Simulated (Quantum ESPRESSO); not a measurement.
# Angle-resolved view of monolayer P, part 2 of 5

Aim: the bands that angle-resolved photoemission would see on monolayer P, and the vacuum level.

Quantum ESPRESSO 7.5; DFT, PBEsol, plane waves, ultrasoft GBRV pseudopotentials, scalar-relativistic.

So far, gap on the k-mesh (eV): step 2 (relaxing the atoms) 0.710.

## Step 3: Self-consistent run

The self-consistent run comes first.

Contents of scf.in:

```
&control
  calculation = 'scf'
  prefix = 'pes'
  outdir = './tmp'
  pseudo_dir = './pp'
  tprnfor = .true.
/
&system
  ibrav = 0
  nat = 4
  ntyp = 1
  ecutwfc = 40.0
  ecutrho = 200.0
  occupations = 'smearing'
  nbnd = 18
  smearing = 'fd'
  degauss = 0.00147
/
&electrons
  conv_thr = 2.4e-08
  mixing_beta = 0.3
  electron_maxstep = 120
  mixing_mode = 'local-TF'
/
ATOMIC_SPECIES
P 30.9738 p_pbesol_v1.5.uspp.F.UPF
CELL_PARAMETERS angstrom
 4.379300180 0.000000000 0.000000000
 0.000000000 3.316400230 0.000000000
 0.000000000 0.000000000 17.130766900
ATOMIC_POSITIONS crystal
P 0.418834220 0.000000000 0.561716790
P 0.081165780 0.500000000 0.561716790
P 0.918834220 0.500000000 0.438283210
P 0.581165780 0.000000000 0.438283210
K_POINTS automatic
6 8 1 0 0 0
```

On the command line:

```bash
$ OMP_NUM_THREADS=1 mpirun -n 4 pw.x -nk 4 -in scf.in > scf.out
```

The program printed:

```text
[banner, memory and clock lines left out]
Program PWSCF v.7.5 starts

          URL

     Message from routine setup:
     using ibrav=0 with symmetry is DISCOURAGED, use correct ibrav instead

     G-vector sticks info

     bravais-lattice index     =            0
     lattice parameter (alat)  =       8.2757  a.u.
     unit-cell volume          =    1678.9782 (a.u.)^3
     number of atoms/cell      =            4
     number of atomic types    =            1
     number of electrons       =        20.00
     number of Kohn-Sham states=           18
     kinetic-energy cutoff     =      40.0000  Ry
     charge density cutoff     =     200.0000  Ry
     scf convergence threshold =      2.4E-08
     mixing beta               =       0.3000
     number of iterations used =            8  local-TF  mixing
     Exchange-correlation= SLA  PW   PSX  PSC
                           (   1   4  10   8   0   0   0)

     celldm(1)=   8.275678  celldm(2)=   0.000000  celldm(3)=   0.000000
     celldm(4)=   0.000000  celldm(5)=   0.000000  celldm(6)=   0.000000

     crystal axes: (cart. coord. in units of alat)
               a(1) = (   1.000000   0.000000   0.000000 )
               a(2) = (   0.000000   0.757290   0.000000 )
               a(3) = (   0.000000   0.000000   3.911759 )

     reciprocal axes: (cart. coord. in units 2 pi/alat)
               b(1) = (  1.000000  0.000000  0.000000 )
               b(2) = (  0.000000  1.320498  0.000000 )
               b(3) = (  0.000000  0.000000  0.255639 )

     PseudoPot. # 1 for P  read from file:
     ./pp/p_pbesol_v1.5.uspp.F.UPF
     Pseudo is Ultrasoft + core correction, Zval =  5.0
     Generated by new atomic code, or converted to UPF format
     Using radial grid of  903 points,  6 beta functions with:
                l(1) =   0
                l(2) =   0
                l(3) =   1
                l(4) =   1
                l(5) =   2
                l(6) =   2
     Q(r) pseudized with  8 coefficients,  rinner =    1.300   1.300   1.300
                                                       1.300   1.300

     atomic species   valence    mass     pseudopotential
     P                 5.00    30.97380     P ( 1.00)

      8 Sym. Ops., with inversion, found ( 4 have fractional translation)

   Cartesian axes

     site n.     atom                  positions (alat units)
         1        P      tau(   1) = (   0.4188342   0.0000000   2.1973007  )
         2        P      tau(   2) = (   0.0811658   0.3786450   2.1973007  )
         3        P      tau(   3) = (   0.9188342   0.3786450   1.7144583  )
         4        P      tau(   4) = (   0.5811658   0.0000000   1.7144583  )

     number of k points=    20  Fermi-Dirac smearing, width (Ry)=  0.0015
                       cart. coord. in units 2pi/alat
        k(    1) = (   0.0000000   0.0000000   0.0000000), wk =   0.0416667
        k(    2) = (   0.0000000   0.1650623   0.0000000), wk =   0.0833333
        k(    3) = (   0.0000000   0.3301245   0.0000000), wk =   0.0833333
        k(    4) = (   0.0000000   0.4951868   0.0000000), wk =   0.0833333
        k(    5) = (   0.0000000  -0.6602490   0.0000000), wk =   0.0416667
        k(    6) = (   0.1666667   0.0000000   0.0000000), wk =   0.0833333
        k(    7) = (   0.1666667   0.1650623   0.0000000), wk =   0.1666667
        k(    8) = (   0.1666667   0.3301245   0.0000000), wk =   0.1666667
        k(    9) = (   0.1666667   0.4951868   0.0000000), wk =   0.1666667
        k(   10) = (   0.1666667  -0.6602490   0.0000000), wk =   0.0833333
        k(   11) = (   0.3333333   0.0000000   0.0000000), wk =   0.0833333
        k(   12) = (   0.3333333   0.1650623   0.0000000), wk =   0.1666667
        k(   13) = (   0.3333333   0.3301245   0.0000000), wk =   0.1666667
        k(   14) = (   0.3333333   0.4951868   0.0000000), wk =   0.1666667
        k(   15) = (   0.3333333  -0.6602490   0.0000000), wk =   0.0833333
        k(   16) = (  -0.5000000   0.0000000   0.0000000), wk =   0.0416667
        k(   17) = (  -0.5000000   0.1650623   0.0000000), wk =   0.0833333
        k(   18) = (  -0.5000000   0.3301245   0.0000000), wk =   0.0833333
        k(   19) = (  -0.5000000   0.4951868   0.0000000), wk =   0.0833333
        k(   20) = (  -0.5000000  -0.6602490   0.0000000), wk =   0.0416667

     Dense  grid:    80165 G-vectors     FFT dimensions: (  40,  30, 150)

     Smooth grid:    57403 G-vectors     FFT dimensions: (  36,  30, 135)

     Initial potential from superposition of free atoms

     starting charge      19.9994, renormalised to      20.0000

     negative rho (up, down):  1.044E-04 0.000E+00
     Starting wfcs are   16 randomized atomic wfcs +    2 random wfcs

     per-process dynamical memory:    59.9 Mb

     Self-consistent Calculation

     iteration #  1     ecut=    40.00 Ry     beta= 0.30
     Davidson diagonalization with overlap
     ethr =  1.00E-02,  avg # of iterations =  5.2

     Threshold (ethr) on eigenvalues was too large:
     Diagonalizing with lowered threshold

     Davidson diagonalization with overlap
     ethr =  3.01E-04,  avg # of iterations =  3.5

     negative rho (up, down):  3.648E-06 0.000E+00

     total energy              =     -61.90771761 Ry
     estimated scf accuracy    <       0.06175506 Ry

     iteration #  2     ecut=    40.00 Ry     beta= 0.30
     Davidson diagonalization with overlap
     ethr =  3.09E-04,  avg # of iterations =  1.1

     total energy              =     -61.89601077 Ry
     estimated scf accuracy    <       0.03895076 Ry

     iteration #  3     ecut=    40.00 Ry     beta= 0.30
     Davidson diagonalization with overlap
     ethr =  1.95E-04,  avg # of iterations =  3.1

     total energy              =     -61.89780646 Ry
     estimated scf accuracy    <       0.00205763 Ry

     iteration #  4     ecut=    40.00 Ry     beta= 0.30
     Davidson diagonalization with overlap
     ethr =  1.03E-05,  avg # of iterations =  5.7

     total energy              =     -61.89753758 Ry
     estimated scf accuracy    <       0.00131067 Ry

     iteration #  5     ecut=    40.00 Ry     beta= 0.30
     Davidson diagonalization with overlap
     ethr =  6.55E-06,  avg # of iterations =  4.8

     total energy              =     -61.89759065 Ry
     estimated scf accuracy    <       0.00038794 Ry

     iteration #  6     ecut=    40.00 Ry     beta= 0.30
     Davidson diagonalization with overlap
     ethr =  1.94E-06,  avg # of iterations =  5.2

     negative rho (up, down):  6.525E-05 0.000E+00

     total energy              =     -61.89759269 Ry
     estimated scf accuracy    <       0.00026915 Ry

     iteration #  7     ecut=    40.00 Ry     beta= 0.30
     Davidson diagonalization with overlap
     ethr =  1.35E-06,  avg # of iterations =  5.0

     negative rho (up, down):  4.379E-04 0.000E+00

     total energy              =     -61.89766001 Ry
     estimated scf accuracy    <       0.00007587 Ry

     iteration #  8     ecut=    40.00 Ry     beta= 0.30
     Davidson diagonalization with overlap
     ethr =  3.79E-07,  avg # of iterations =  4.8

     negative rho (up, down):  8.918E-04 0.000E+00

     total energy              =     -61.89775892 Ry
     estimated scf accuracy    <       0.00002281 Ry

     iteration #  9     ecut=    40.00 Ry     beta= 0.30
     Davidson diagonalization with overlap
     ethr =  1.14E-07,  avg # of iterations =  5.7

     negative rho (up, down):  3.410E-04 0.000E+00

     total energy              =     -61.89776573 Ry
     estimated scf accuracy    <       0.00000224 Ry

     iteration # 10     ecut=    40.00 Ry     beta= 0.30
     Davidson diagonalization with overlap
     ethr =  1.12E-08,  avg # of iterations =  6.0

     negative rho (up, down):  2.622E-04 0.000E+00

     total energy              =     -61.89776764 Ry
     estimated scf accuracy    <       0.00000027 Ry

     iteration # 11     ecut=    40.00 Ry     beta= 0.30
     Davidson diagonalization with overlap
     ethr =  1.35E-09,  avg # of iterations =  3.1

     negative rho (up, down):  2.856E-04 0.000E+00

     End of self-consistent calculation

          k = 0.0000 0.0000 0.0000 (  7213 PWs)   bands (ev):

   -16.5207 -13.7922 -10.2825  -7.1049  -6.0522  -5.6770  -4.9113  -3.1567
    -3.1286  -1.2406  -0.5306   0.0721   1.2876   2.1356   3.1020   3.1830
     4.1622   4.7635

          k = 0.0000 0.1651 0.0000 (  7191 PWs)   bands (ev):

   -16.3357 -13.5999 -10.4271  -6.9597  -5.9853  -5.8854  -5.7320  -3.8768
    -3.0657  -1.2973  -0.3517   1.1980   1.4449   2.4891   3.3130   3.3600
     4.0074   4.3863

          k = 0.0000 0.3301 0.0000 (  7205 PWs)   bands (ev):

   -15.7863 -13.0256 -11.0853  -7.3741  -6.5782  -6.5599  -5.4034  -4.1522
    -2.9624  -1.7492  -0.0847   0.1735   1.8519   2.3752   3.2544   3.9287
     4.0491   4.3850

          k = 0.0000 0.4952 0.0000 (  7158 PWs)   bands (ev):

   -14.8918 -12.3267 -12.0781  -9.1636  -6.5279  -6.0874  -4.6882  -3.9008
    -3.2872  -2.5852  -0.2756   0.3993   0.7307   1.2256   1.8948   3.5120
     4.8994   5.0726

          k = 0.0000-0.6602 0.0000 (  7132 PWs)   bands (ev):

   -13.6989 -13.6989 -10.7763 -10.7763  -6.0787  -6.0787  -4.0156  -4.0156
    -3.3354  -3.3354   0.0151   0.0151   0.5887   0.5887   2.2420   2.2420
     5.4858   5.4858

          k = 0.1667 0.0000 0.0000 (  7213 PWs)   bands (ev):

   -16.3642 -13.9527 -10.4788  -7.7178  -5.6265  -5.3565  -4.7875  -3.2110
    -2.3574  -2.1205   0.1907   0.2404   0.9833   1.9122   3.3185   3.5817
     4.0590   4.1608

          k = 0.1667 0.1651 0.0000 (  7194 PWs)   bands (ev):

   -16.1804 -13.7677 -10.5353  -7.6384  -6.1018  -5.7039  -4.7589  -4.1958
    -2.4094  -2.0788   0.2977   1.0896   1.5645   2.4206   3.0383   3.5229
     3.6769   4.3511

          k = 0.1667 0.3301 0.0000 (  7170 PWs)   bands (ev):

   -15.6352 -13.2302 -10.9588  -7.8686  -7.0588  -6.3347  -4.6039  -4.4570
    -2.9143  -2.1468   0.5028   0.5352   1.3718   2.6773   3.6392   4.0185
     4.2080   4.3998

          k = 0.1667 0.4952 0.0000 (  7172 PWs)   bands (ev):

[...]
4.5038   5.0957

          k = 0.1667-0.6602 0.0000 (  7156 PWs)   bands (ev):

[...]
5.0060   5.0060

          k = 0.3333 0.0000 0.0000 (  7152 PWs)   bands (ev):

[...]
3.9603   4.4799

          k = 0.3333 0.1651 0.0000 (  7166 PWs)   bands (ev):

[...]
4.1677   4.4526

          k = 0.3333 0.3301 0.0000 (  7154 PWs)   bands (ev):

[...]
4.7689   4.8099

          k = 0.3333 0.4952 0.0000 (  7163 PWs)   bands (ev):

[...]
5.4106   5.5014

          k = 0.3333-0.6602 0.0000 (  7166 PWs)   bands (ev):

[...]
4.8113   4.8113

          k =-0.5000 0.0000 0.0000 (  7176 PWs)   bands (ev):

[...]
4.9363   4.9365

          k =-0.5000 0.1651 0.0000 (  7176 PWs)   bands (ev):

   -15.0545 -15.0545  -9.8156  -9.8156  -5.2956  -5.2956  -4.3029  -4.3029
    -2.1219  -2.1219   1.2905   1.2905   2.0458   2.0458   2.8251   2.8251
     5.1509   5.1509

          k =-0.5000 0.3301 0.0000 (  7154 PWs)   bands (ev):

   -14.5422 -14.5422  -9.7767  -9.7767  -6.8829  -6.8829  -4.2332  -4.2332
    -2.7672  -2.7672   1.5985   1.5985   2.3875   2.3875   4.2300   4.2300
     5.0294   5.0295

          k =-0.5000 0.4952 0.0000 (  7192 PWs)   bands (ev):

   -13.7782 -13.7782 -10.4592 -10.4592  -7.1461  -7.1461  -5.0739  -5.0739
    -2.8246  -2.8246   1.5285   1.5285   2.5258   2.5258   4.3554   4.3554
     5.5959   5.5960

          k =-0.5000-0.6602 0.0000 (  7188 PWs)   bands (ev):

   -13.2373 -13.2373 -11.1326 -11.1326  -6.3370  -6.3370  -6.2532  -6.2532
    -2.6117  -2.6117   1.1146   1.1146   3.1145   3.1145   4.4699   4.4699
     4.7928   4.7928

     the Fermi energy is    -0.8845 ev

!    total energy              =     -61.89776776 Ry
     estimated scf accuracy    <       0.00000001 Ry
     smearing contrib. (-TS)   =      -0.00000000 Ry
     internal energy E=F+TS    =     -61.89776776 Ry

     The total energy is F=E-TS. E is the sum of the following terms:
     one-electron contribution =    -288.69879281 Ry
     hartree contribution      =     148.04286919 Ry
     xc contribution           =     -23.42523129 Ry
     ewald contribution        =     102.18338715 Ry

     convergence has been achieved in  11 iterations

     negative rho (up, down):  2.856E-04 0.000E+00

     Forces acting on atoms (cartesian axes, Ry/au):

     atom    1 type  1   force =     0.00032406    0.00000000    0.00137758
     atom    2 type  1   force =    -0.00032406    0.00000000    0.00137758
     atom    3 type  1   force =     0.00032406    0.00000000   -0.00137758
     atom    4 type  1   force =    -0.00032406   -0.00000000   -0.00137758

     Total force =     0.002830     Total SCF correction =     0.000061

     XML data file, charge density, pseudopotentials, collected wavefunctions

                                        0.00s GPU  (     327 calls)
```

Run time: 19 s. Hardware: 4 MPI ranks of Intel Xeon Platinum 8375C at 2.90GHz (Ice Lake), shared host.

Numbers from this step:

| Quantity | Value |
| --- | --- |
| free energy | -842.1620 eV |
| Fermi energy | -0.8845 eV |
| gap on the k-mesh | 0.7100 eV |

## Step 4: Planar potential and vacuum level

pp.x writes the bare plus Hartree potential and average.x takes its planar mean, whose flat part in the vacuum is the vacuum level.

Contents of pp.in:

```
&inputpp
  prefix = 'pes'
  outdir = './tmp'
  filplot = 'v.dat'
  plot_num = 11
/
```

Contents of average.in:

```
1
v.dat
1.0
400
3
3.779
```

On the command line:

```bash
$ OMP_NUM_THREADS=1 pp.x -in pp.in > pp.out
$ OMP_NUM_THREADS=1 average.x < average.in > average.out
```

The program printed:

```text
[banner, memory and clock lines left out]
Program POST-PROC v.7.5 starts

          URL

     ./tmp/pes.save/

     IMPORTANT: XC functional enforced from input :
     Exchange-correlation= PBESOL
                           (   1   4  10   8   0   0   0)
     Any further DFT definition will be discarded
     Please, verify this is what you really want

     G-vector sticks info

     negative rho (up, down):  2.856E-04 0.000E+00

     Calling punch_plot, plot_num =  11
     Writing data to file  v.dat
     Message from routine chdens:
     namelist plot not found or invalid, exiting
```

Wall time 2.7 s (1 MPI rank).

This step gave:

- ionisation potential, upper face: 4.903 eV
- upper vacuum level less the lowest empty level (Kohn–Sham affinity): 4.193 eV
- ionisation potential, lower face: 4.903 eV

From the valence-band maximum. Planar mean, electrostatic potential against z:

| z (Å) | planar mean, electrostatic potential (eV) |
| --- | --- |
| 0 | 4.90 |
| 1 | 4.90 |
| 2 | 4.90 |
| 3 | 4.90 |
| 4 | 4.90 |
| 5 | 4.87 |
| 6 | 4.25 |
| 7 | -7.21 |
| 8 | -8.53 |
| 9 | -5.10 |
| 10 | -11.1 |
| 11 | 3.93 |
| 12 | 4.86 |
| 13 | 4.90 |
| 14 | 4.90 |
| 15 | 4.90 |
| 16 | 4.90 |
| 17 | 4.90 |

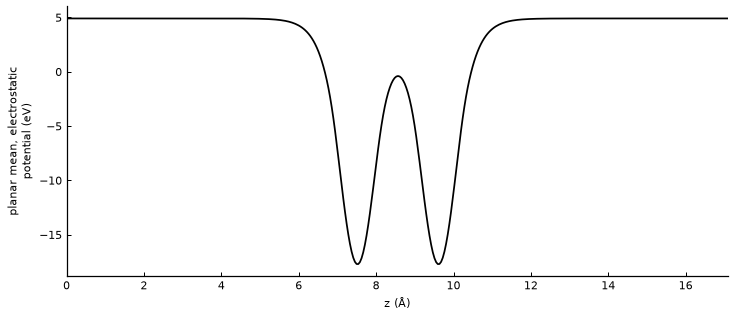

Planar mean, electrostatic potential, plotted against z.

[end of part 2 of 5]

[Logs are printed without paths, hosts, clocks, repeated set-up lines and the standing remarks that a program may print on its own settings, such as how far it seeks lower states.]

[Hosts, paths, dates, database ids (printed as entryN), source tags and the programs' standing remarks are cut or masked in the printed files.]

[Maps of the electrostatic potential energy from the unnamed code leave out the sawtooth potential of an applied field or a dipole correction, so their vacuum need not be flat; work functions include it.]
